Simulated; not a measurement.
# C₆H₁₈N₃OTa: one molecule under many settings

Aim: run C₆H₁₈N₃OTa under a spread of inputs, and see what each costs and gives.

Program: an electronic-structure code, Gaussian basis. Level of theory: the settings change from run to run. These are calculated values, not measurements.

1 further run of the same task is left out (for a known fault of the program).

### Step 1. The molecule

An earlier PBE0-D4 in a triple-zeta def2 set relaxation fixed the geometry. Ta takes a core potential in def2 sets; no spin-orbit term is included.

SMILES `C[N](C)[Ta](=[O])([N](C)C)[N](C)C`, 29 atoms, charge 0, spin multiplicity 1.

Atoms are counted from 1 here; the program's logs count them from 0.

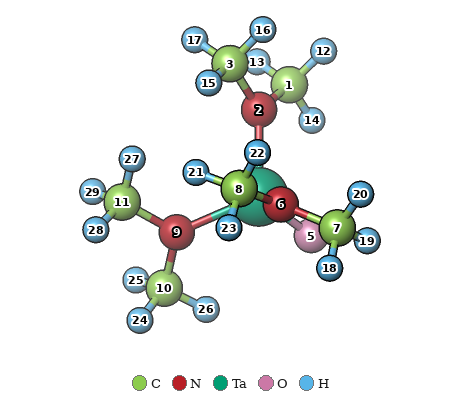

The geometry (carbon green, nitrogen red, tantalum teal, oxygen pink, hydrogen blue); atoms are numbered from 1 in the order of the file.

### Step 2. SVWN5/x2c-TZVPPall

File in.yaml:

```yaml
crystal:
  periodic: [false, false, false]
  atoms:
    - {symbol: C, position_ang: [-2.351519, -1.818985, -1.254535]}
    - {symbol: N, position_ang: [-1.465188, -1.162089, -0.322059]}
    - {symbol: C, position_ang: [-1.677436, -1.601758, 1.034530]}
    - {symbol: Ta, position_ang: [-0.136159, 0.257719, -0.777674]}
    - {symbol: O, position_ang: [-0.417554, 0.795206, -2.396957]}
    - {symbol: N, position_ang: [-0.343144, 1.804630, 0.469045]}
    - {symbol: C, position_ang: [-0.889395, 3.097083, 0.125746]}
    - {symbol: C, position_ang: [0.108508, 1.749274, 1.837123]}
    - {symbol: N, position_ang: [1.716043, -0.478638, -0.646138]}
    - {symbol: C, position_ang: [2.745421, -0.359048, -1.652428]}
    - {symbol: C, position_ang: [2.146897, -1.262054, 0.484942]}
    - {symbol: H, position_ang: [-3.404955, -1.645177, -0.991664]}
    - {symbol: H, position_ang: [-2.189732, -2.906418, -1.258449]}
    - {symbol: H, position_ang: [-2.188459, -1.446444, -2.266115]}
    - {symbol: H, position_ang: [-1.026697, -1.068952, 1.735611]}
    - {symbol: H, position_ang: [-2.712373, -1.420890, 1.358591]}
    - {symbol: H, position_ang: [-1.477055, -2.676783, 1.149519]}
    - {symbol: H, position_ang: [-0.149773, 3.895668, 0.281225]}
    - {symbol: H, position_ang: [-1.196502, 3.118248, -0.920150]}
    - {symbol: H, position_ang: [-1.765085, 3.336043, 0.746086]}
    - {symbol: H, position_ang: [0.555129, 0.777897, 2.073241]}
    - {symbol: H, position_ang: [-0.716754, 1.914384, 2.544757]}
    - {symbol: H, position_ang: [0.875296, 2.511050, 2.038424]}
    - {symbol: H, position_ang: [3.635683, 0.146954, -1.252359]}
    - {symbol: H, position_ang: [3.064856, -1.347079, -2.014009]}
    - {symbol: H, position_ang: [2.382455, 0.213616, -2.506258]}
    - {symbol: H, position_ang: [1.345240, -1.377383, 1.221770]}
    - {symbol: H, position_ang: [3.002828, -0.799667, 0.997374]}
    - {symbol: H, position_ang: [2.449825, -2.274308, 0.181112]}
basis:
  gaussian: {orbitals: x2c-TZVPPall}
hamiltonian: {xc: {name: SVWN5}}
```

Launch:

```sh
> dft run in.yaml --threads 10 --pin off --events-out ev --progress --plain --max-ram 110592MiB --backend cuda --devices 0, --max-vram 75GiB
```

What it wrote:

```text
Functional definition: SVWN5
  name "SVWN5"
  cite "Dirac, Proc. Camb. Phil. Soc. 26, 376 (1930) doi:10.1017/S0305004100016108"
  cite "Slater, Phys. Rev. 81, 385 (1951) doi:10.1103/PhysRev.81.385"
  cite "Vosko, Wilk & Nusair, Can. J. Phys. 58, 1200 (1980) doi:10.1139/p80-159"
  exchange = slater_x
  correlation = vwn5_c
3580 factors; their error is unknown
mean field evaluation 1: about -437304.4495 eV, gradient 1.6e2 eV
mean field evaluation 2: about -436989.5292 eV, gradient 4.1e2 eV
mean field evaluation 4: about -437346.9200 eV, gradient 7.5e1 eV
mean field evaluation 8: about -437356.2297 eV, gradient 2.9e0 eV
mean field evaluation 16: about -437356.1959 eV, gradient 1.4e-1 eV
mean field -437356.19596903 eV, -16072.5437511849 hartree, gradient 7.5e-5 eV, S^2 0.000000; 0 other end points of the search recorded, 0 dependent functions left out
reference -437356.19604429 eV, -16072.5437539505 hartree; 78, 78 occupied and 581, 581 virtual orbitals, 3580 factors
Total energy: -437356.19604429 eV, -16072.5437539505 hartree
Relativity: scalar
```

It took 3.4 s on 1 × H100 with 10 threads of AMD EPYC 7R13, shared host.

### Step 3. B3LYP5/def2-mTZVPP

This run has coordinates scaled by 0.96, high accuracy.

File in.yaml:

```yaml
crystal:
  periodic: [false, false, false]
  atoms:
    - {symbol: C, position_ang: [-2.257458, -1.746226, -1.204353]}
    - {symbol: N, position_ang: [-1.406580, -1.115605, -0.309176]}
    - {symbol: C, position_ang: [-1.610338, -1.537688, 0.993148]}
    - {symbol: Ta, position_ang: [-0.130712, 0.247410, -0.746567]}
    - {symbol: O, position_ang: [-0.400851, 0.763397, -2.301079]}
    - {symbol: N, position_ang: [-0.329418, 1.732445, 0.450283]}
    - {symbol: C, position_ang: [-0.853819, 2.973200, 0.120716]}
    - {symbol: C, position_ang: [0.104168, 1.679303, 1.763638]}
    - {symbol: N, position_ang: [1.647401, -0.459492, -0.620292]}
    - {symbol: C, position_ang: [2.635604, -0.344686, -1.586331]}
    - {symbol: C, position_ang: [2.061021, -1.211572, 0.465544]}
    - {symbol: H, position_ang: [-3.268757, -1.579369, -0.951998]}
    - {symbol: H, position_ang: [-2.102143, -2.790162, -1.208111]}
    - {symbol: H, position_ang: [-2.100921, -1.388586, -2.175470]}
    - {symbol: H, position_ang: [-0.985629, -1.026194, 1.666187]}
    - {symbol: H, position_ang: [-2.603878, -1.364054, 1.304247]}
    - {symbol: H, position_ang: [-1.417973, -2.569712, 1.103538]}
    - {symbol: H, position_ang: [-0.143782, 3.739841, 0.269976]}
    - {symbol: H, position_ang: [-1.148642, 2.993518, -0.883344]}
    - {symbol: H, position_ang: [-1.694482, 3.202601, 0.716242]}
    - {symbol: H, position_ang: [0.532924, 0.746781, 1.990312]}
    - {symbol: H, position_ang: [-0.688084, 1.837809, 2.442967]}
    - {symbol: H, position_ang: [0.840284, 2.410608, 1.956887]}
    - {symbol: H, position_ang: [3.490256, 0.141076, -1.202265]}
    - {symbol: H, position_ang: [2.942262, -1.293196, -1.933449]}
    - {symbol: H, position_ang: [2.287157, 0.205071, -2.406007]}
    - {symbol: H, position_ang: [1.291430, -1.322288, 1.172899]}
    - {symbol: H, position_ang: [2.882715, -0.767680, 0.957479]}
    - {symbol: H, position_ang: [2.351832, -2.183335, 0.173868]}
basis:
  gaussian: {orbitals: def2-mTZVPP}
hamiltonian: {xc: {name: B3LYP5}}
accuracy: high
output: {forces: true}
```

The command is unchanged.

What it wrote (excerpt; [...] marks lines left out):

```text
Functional definition: B3LYP5
  name "B3LYP5"
  cite "Stephens, Devlin, Chabalowski & Frisch, J. Phys. Chem. 98, 11623 (1994) doi:10.1021/j100096a001"
  cite "Becke, Phys. Rev. A 38, 3098 (1988) doi:10.1103/PhysRevA.38.3098"
  cite "Lee, Yang & Parr, Phys. Rev. B 37, 785 (1988) doi:10.1103/PhysRevB.37.785"
  cite "Vosko, Wilk & Nusair, Can. J. Phys. 58, 1200 (1980) doi:10.1139/p80-159"
[...]
7531 factors; integrals over basis functions are off by at most 6.9e-6 eV
[...]
mean field -14581.89636876 eV, -535.8748075876 hartree, gradient 5.0e-8 eV, S^2 0.000000; 0 other end points of the search recorded, 0 dependent functions left out
[...]
reference -14581.89643195 eV, -535.8748099097 hartree; 48, 48 occupied and 288, 288 virtual orbitals, 7531 factors
Total energy: -14581.89643195 eV, -535.8748099097 hartree
[...]
Atom 19 at    -1.694482     3.202601     0.716242 Å, force    -1.364777     0.471289     0.906772 eV/Å
Atom 20 at     0.532924     0.746781     1.990312 Å, force     0.694066    -1.409638     0.503219 eV/Å
Atom 21 at    -0.688084     1.837809     2.442967 Å, force    -1.210169     0.256927     1.176376 eV/Å
Atom 22 at     0.840284     2.410608     1.956887 Å, force     1.189986     1.151945     0.411031 eV/Å
Atom 23 at     3.490256     0.141076    -1.202265 Å, force     1.430814     0.772234     0.518215 eV/Å
Atom 24 at     2.942262    -1.293196    -1.933449 Å, force     0.568990    -1.478035    -0.631723 eV/Å
Atom 25 at     2.287157     0.205071    -2.406007 Å, force    -0.418270     0.881595    -1.406789 eV/Å
Atom 26 at     1.291430    -1.322288     1.172899 Å, force    -1.102765    -0.255632     1.198406 eV/Å
Atom 27 at     2.882715    -0.767680     0.957479 Å, force     1.335002     0.632606     0.857132 eV/Å
Atom 28 at     2.351832    -2.183335     0.173868 Å, force     0.496828    -1.589922    -0.375054 eV/Å
Dipole moment:     0.121485    -0.232778     0.700160 e Å
```

Run time: 7 s. Hardware: 1 × H100 with 10 threads of AMD EPYC 7R13, shared host.

Largest force 5.856 eV/Å, dipole 3.59 D.

### Step 4. SPW92/def2-SVP

Set apart from the defaults: multiplicity 3, atoms shaken by 0.03 Å, relativity set to none, the search for lower states set to full.

File in.yaml:

```yaml
crystal:
  periodic: [false, false, false]
  atoms:
    - {symbol: C, position_ang: [-2.310252, -1.806960, -1.261576]}
    - {symbol: N, position_ang: [-1.451900, -1.193727, -0.325458]}
    - {symbol: C, position_ang: [-1.681326, -1.592474, 1.017769]}
    - {symbol: Ta, position_ang: [-0.147446, 0.257310, -0.815609]}
    - {symbol: O, position_ang: [-0.403968, 0.789297, -2.355842]}
    - {symbol: N, position_ang: [-0.414803, 1.774699, 0.476530]}
    - {symbol: C, position_ang: [-0.930458, 3.068114, 0.129944]}
    - {symbol: C, position_ang: [0.099609, 1.754435, 1.799677]}
    - {symbol: N, position_ang: [1.727205, -0.441882, -0.632445]}
    - {symbol: C, position_ang: [2.790818, -0.372781, -1.663780]}
    - {symbol: C, position_ang: [2.127702, -1.287540, 0.468768]}
    - {symbol: H, position_ang: [-3.392549, -1.710031, -0.966004]}
    - {symbol: H, position_ang: [-2.191456, -2.847430, -1.254865]}
    - {symbol: H, position_ang: [-2.186176, -1.437468, -2.283618]}
    - {symbol: H, position_ang: [-0.989749, -1.075438, 1.725287]}
    - {symbol: H, position_ang: [-2.741792, -1.429279, 1.397455]}
    - {symbol: H, position_ang: [-1.473246, -2.674821, 1.215058]}
    - {symbol: H, position_ang: [-0.229070, 3.889562, 0.309788]}
    - {symbol: H, position_ang: [-1.161511, 3.137618, -0.925324]}
    - {symbol: H, position_ang: [-1.777406, 3.285837, 0.723546]}
    - {symbol: H, position_ang: [0.557621, 0.777248, 2.060730]}
    - {symbol: H, position_ang: [-0.696724, 1.927004, 2.525821]}
    - {symbol: H, position_ang: [0.872843, 2.454379, 2.031105]}
    - {symbol: H, position_ang: [3.612864, 0.168280, -1.243615]}
    - {symbol: H, position_ang: [3.066150, -1.329617, -1.993253]}
    - {symbol: H, position_ang: [2.379735, 0.202975, -2.480102]}
    - {symbol: H, position_ang: [1.341128, -1.388611, 1.164116]}
    - {symbol: H, position_ang: [2.986756, -0.851374, 0.988941]}
    - {symbol: H, position_ang: [2.442298, -2.292791, 0.142424]}
basis:
  gaussian: {orbitals: def2-SVP}
magnetization: {spin_polarized: true, initial_magnetization: 2}
hamiltonian: {xc: {name: SPW92}, pseudopotentials: {relativity: none}}
scf: {lower_state_search: full}
output: {forces: true}
```

Launch:

```sh
> dft run in.yaml --threads 10 --pin off --events-out ev --progress --plain --max-ram 110592MiB --backend cpu
```

What it wrote (excerpt; [...] marks lines left out):

```text
Functional definition: SPW92
  name "SPW92"
  cite "Dirac, Proc. Camb. Phil. Soc. 26, 376 (1930) doi:10.1017/S0305004100016108"
  cite "Slater, Phys. Rev. 81, 385 (1951) doi:10.1103/PhysRev.81.385"
  cite "Perdew & Wang, Phys. Rev. B 45, 13244 (1992) doi:10.1103/PhysRevB.45.13244"
[...]
2955 factors; their error is unknown
[...]
mean field -14458.61539840 eV, -531.3443154895 hartree, gradient 6.6e-6 eV, S^2 2.002611; 13 other end points of the search recorded, 0 dependent functions left out
[...]
reference -14458.61546027 eV, -531.3443177635 hartree; 49, 47 occupied and 213, 215 virtual orbitals, 2955 factors
Total energy: -14458.61546027 eV, -531.3443177635 hartree
Atom 0 at    -2.310252    -1.806960    -1.261576 Å, force    -1.007701     1.644461     0.473777 eV/Å
Atom 1 at    -1.451900    -1.193727    -0.325458 Å, force    -1.288995    -0.417384     0.802185 eV/Å
[...]
Atom 19 at    -1.777406     3.285837     0.723546 Å, force    -1.928264     0.556628     1.075215 eV/Å
Atom 20 at     0.557621     0.777248     2.060730 Å, force     0.021502    -0.371534    -0.085745 eV/Å
Atom 21 at    -0.696724     1.927004     2.525821 Å, force    -0.652318     0.159583     0.714735 eV/Å
Atom 22 at     0.872843     2.454379     2.031105 Å, force     1.291008     1.527324    -0.067941 eV/Å
Atom 23 at     3.612864     0.168280    -1.243615 Å, force     1.439874     0.657070     0.543664 eV/Å
Atom 24 at     3.066150    -1.329617    -1.993253 Å, force     0.725669    -2.215410    -0.666020 eV/Å
Atom 25 at     2.379735     0.202975    -2.480102 Å, force    -0.161874     0.495309    -0.954372 eV/Å
Atom 26 at     1.341128    -1.388611     1.164116 Å, force    -1.541701    -0.286639     1.455275 eV/Å
Atom 27 at     2.986756    -0.851374     0.988941 Å, force     0.780686     0.429530     0.511663 eV/Å
Atom 28 at     2.442298    -2.292791     0.142424 Å, force     0.034272    -0.504167    -0.334170 eV/Å
Dipole moment:    -0.112141    -0.197815     0.767770 e Å
```

It took 33 s on 10 threads of AMD EPYC 7R13, shared host.

Largest force 6.044 eV/Å, dipole 3.85 D, ⟨S²⟩ 2.003.

### Step 5. BHLYP/def2-SVPD

Set apart from the defaults: density fitting with def2-universal-jkfit, a grid of angular degree 11, high accuracy, the search for lower states set to full.

File in.yaml:

```yaml
crystal:
  periodic: [false, false, false]
  atoms:
    - {symbol: C, position_ang: [-2.351519, -1.818985, -1.254535]}
    - {symbol: N, position_ang: [-1.465188, -1.162089, -0.322059]}
    - {symbol: C, position_ang: [-1.677436, -1.601758, 1.034530]}
    - {symbol: Ta, position_ang: [-0.136159, 0.257719, -0.777674]}
    - {symbol: O, position_ang: [-0.417554, 0.795206, -2.396957]}
    - {symbol: N, position_ang: [-0.343144, 1.804630, 0.469045]}
    - {symbol: C, position_ang: [-0.889395, 3.097083, 0.125746]}
    - {symbol: C, position_ang: [0.108508, 1.749274, 1.837123]}
    - {symbol: N, position_ang: [1.716043, -0.478638, -0.646138]}
    - {symbol: C, position_ang: [2.745421, -0.359048, -1.652428]}
    - {symbol: C, position_ang: [2.146897, -1.262054, 0.484942]}
    - {symbol: H, position_ang: [-3.404955, -1.645177, -0.991664]}
    - {symbol: H, position_ang: [-2.189732, -2.906418, -1.258449]}
    - {symbol: H, position_ang: [-2.188459, -1.446444, -2.266115]}
    - {symbol: H, position_ang: [-1.026697, -1.068952, 1.735611]}
    - {symbol: H, position_ang: [-2.712373, -1.420890, 1.358591]}
    - {symbol: H, position_ang: [-1.477055, -2.676783, 1.149519]}
    - {symbol: H, position_ang: [-0.149773, 3.895668, 0.281225]}
    - {symbol: H, position_ang: [-1.196502, 3.118248, -0.920150]}
    - {symbol: H, position_ang: [-1.765085, 3.336043, 0.746086]}
    - {symbol: H, position_ang: [0.555129, 0.777897, 2.073241]}
    - {symbol: H, position_ang: [-0.716754, 1.914384, 2.544757]}
    - {symbol: H, position_ang: [0.875296, 2.511050, 2.038424]}
    - {symbol: H, position_ang: [3.635683, 0.146954, -1.252359]}
    - {symbol: H, position_ang: [3.064856, -1.347079, -2.014009]}
    - {symbol: H, position_ang: [2.382455, 0.213616, -2.506258]}
    - {symbol: H, position_ang: [1.345240, -1.377383, 1.221770]}
    - {symbol: H, position_ang: [3.002828, -0.799667, 0.997374]}
    - {symbol: H, position_ang: [2.449825, -2.274308, 0.181112]}
basis:
  gaussian: {orbitals: def2-SVPD, fitting: {mean_field: def2-universal-jkfit}, final_grid: {core_spheres: 5, valence_spheres: 4, degree: 11}}
hamiltonian: {xc: {name: BHLYP}}
accuracy: high
scf: {lower_state_search: full}
```

Launch:

```sh
> dft run in.yaml --threads 10 --pin off --events-out ev --progress --plain --max-ram 110592MiB --backend cuda --devices 0, --max-vram 75GiB
```

What it wrote (excerpt; [...] marks lines left out):

```text
Functional definition: BHLYP
  name "BHLYP"
  cite "Becke, J. Chem. Phys. 98, 1372 (1993) doi:10.1063/1.464304"
  cite "Becke, Phys. Rev. A 38, 3098 (1988) doi:10.1103/PhysRevA.38.3098"
  cite "Lee, Yang & Parr, Phys. Rev. B 37, 785 (1988) doi:10.1103/PhysRevB.37.785"
[...]
1309 factors; integrals over basis functions are off by at most 2.3e-1 eV
[...]
mean field -14567.66769870 eV, -535.3519136073 hartree, gradient 3.7e-8 eV, S^2 0.000000; 2 other end points of the search recorded, 0 dependent functions left out
reference -14567.66776514 eV, -535.3519160491 hartree; 48, 48 occupied and 334, 334 virtual orbitals, 1309 factors
Total energy: -14567.66776514 eV, -535.3519160491 hartree
```

It took 3 s on 1 × H100 with 10 threads of AMD EPYC 7R13, shared host.

### Step 6. RPBE/def2-TZVP

Set apart from the defaults: relativity set to scalar.

Changes to in.yaml since step 5:

```diff
@@ -33,5 +33,3 @@
 basis:
-  gaussian: {orbitals: def2-SVPD, fitting: {mean_field: def2-universal-jkfit}, final_grid: {core_spheres: 5, valence_spheres: 4, degree: 11}}
-hamiltonian: {xc: {name: BHLYP}}
-accuracy: high
-scf: {lower_state_search: full}
+  gaussian: {orbitals: def2-TZVP}
+hamiltonian: {xc: {name: RPBE}, pseudopotentials: {relativity: scalar}}
```

The command is unchanged.

What it wrote:

```text
Functional definition: RPBE
  name "RPBE"
  cite "Hammer, Hansen & Nørskov, Phys. Rev. B 59, 7413 (1999) doi:10.1103/PhysRevB.59.7413"
  cite "Perdew, Burke & Ernzerhof, Phys. Rev. Lett. 77, 3865 (1996) doi:10.1103/PhysRevLett.77.3865"
  parameter kappa = 0.804
  parameter beta = 0.06672455060314922
  exchange = rpbe_x(kappa = kappa, mu = beta*pi^2/3)
  correlation = pbe_c(beta = beta)
2825 factors; their error is unknown
mean field evaluation 1: about -14556.6105 eV, gradient 1.5e2 eV
mean field evaluation 2: about -14281.9667 eV, gradient 3.6e2 eV
mean field evaluation 4: about -14591.5628 eV, gradient 7.6e1 eV
mean field evaluation 8: about -14601.6912 eV, gradient 2.9e0 eV
mean field evaluation 16: about -14601.6336 eV, gradient 3.6e-2 eV
mean field -14601.63359784 eV, -536.6001373779 hartree, gradient 3.6e-5 eV, S^2 0.000000; 0 other end points of the search recorded, 0 dependent functions left out
reference -14601.63367206 eV, -536.6001401053 hartree; 48, 48 occupied and 410, 410 virtual orbitals, 2825 factors
Total energy: -14601.63367206 eV, -536.6001401053 hartree
Relativity: scalar
```

Run time: 2.1 s. Hardware: 1 × H100 with 10 threads of AMD EPYC 7R13, shared host.

### Step 7. B3LYP/def2-TZVPP

Options: charge +1, multiplicity 2, atoms shaken by 0.15 Å, D3(BJ) with three-body dispersion.

File in.yaml:

```yaml
crystal:
  periodic: [false, false, false]
  atoms:
    - {symbol: C, position_ang: [-2.431941, -1.921398, -1.062789]}
    - {symbol: N, position_ang: [-1.707536, -1.321891, -0.379900]}
    - {symbol: C, position_ang: [-1.924322, -1.564716, 1.123610]}
    - {symbol: Ta, position_ang: [-0.144099, 0.394871, -0.627152]}
    - {symbol: O, position_ang: [-0.136417, 0.898838, -2.365730]}
    - {symbol: N, position_ang: [-0.290437, 1.850510, 0.260892]}
    - {symbol: C, position_ang: [-0.883255, 3.326102, 0.327391]}
    - {symbol: C, position_ang: [0.119084, 1.774717, 1.993919]}
    - {symbol: N, position_ang: [1.758571, -0.674753, -0.648427]}
    - {symbol: C, position_ang: [2.564622, -0.281994, -1.718492]}
    - {symbol: C, position_ang: [2.241606, -1.381010, 0.316422]}
    - {symbol: H, position_ang: [-3.118040, -1.411070, -0.997544]}
    - {symbol: H, position_ang: [-2.336703, -2.696975, -0.867966]}
    - {symbol: H, position_ang: [-2.180166, -1.501420, -2.110861]}
    - {symbol: H, position_ang: [-0.929391, -1.069772, 1.751829]}
    - {symbol: H, position_ang: [-2.648359, -1.644235, 1.514313]}
    - {symbol: H, position_ang: [-1.547993, -2.697054, 1.112845]}
    - {symbol: H, position_ang: [-0.209000, 3.914662, 0.053103]}
    - {symbol: H, position_ang: [-1.183535, 3.148474, -0.943448]}
    - {symbol: H, position_ang: [-1.786878, 3.341588, 0.895637]}
    - {symbol: H, position_ang: [0.536466, 0.644111, 2.175860]}
    - {symbol: H, position_ang: [-0.701742, 1.822769, 2.862156]}
    - {symbol: H, position_ang: [0.790876, 2.500237, 1.940519]}
    - {symbol: H, position_ang: [3.504976, 0.249511, -1.497882]}
    - {symbol: H, position_ang: [2.757840, -1.350977, -2.162166]}
    - {symbol: H, position_ang: [2.295174, 0.276285, -2.768009]}
    - {symbol: H, position_ang: [1.118736, -1.191588, 1.200766]}
    - {symbol: H, position_ang: [2.869082, -0.928632, 1.414918]}
    - {symbol: H, position_ang: [2.525895, -2.390430, 0.309152]}
basis:
  gaussian: {orbitals: def2-TZVPP}
total_charge: 1
magnetization: {spin_polarized: true, initial_magnetization: 1}
hamiltonian: {xc: {name: B3LYP}, dispersion: d3bjatm}
```

Same command.

What it wrote (excerpt; [...] marks lines left out):

```text
Functional definition: B3LYP
  name "B3LYP"
  cite "Stephens, Devlin, Chabalowski & Frisch, J. Phys. Chem. 98, 11623 (1994) doi:10.1021/j100096a001"
  cite "Becke, Phys. Rev. A 38, 3098 (1988) doi:10.1103/PhysRevA.38.3098"
  cite "Lee, Yang & Parr, Phys. Rev. B 37, 785 (1988) doi:10.1103/PhysRevB.37.785"
  cite "Vosko, Wilk & Nusair, Can. J. Phys. 58, 1200 (1980) doi:10.1139/p80-159"
[...]
3132 factors; their error is unknown
[...]
mean field -14567.38566382 eV, -535.3415490166 hartree, gradient 4.1e-5 eV, S^2 0.780578; 3 other end points of the search recorded, 0 dependent functions left out
reference -14567.38608709 eV, -535.3415645716 hartree; 48, 47 occupied and 570, 571 virtual orbitals, 3132 factors
Total energy: -14568.81378309 eV, -535.3940314318 hartree
```

Wall time 4.6 s (1 × H100 with 10 threads of AMD EPYC 7R13, shared host).

⟨S²⟩ 0.781.

[end of part 1 of 2]
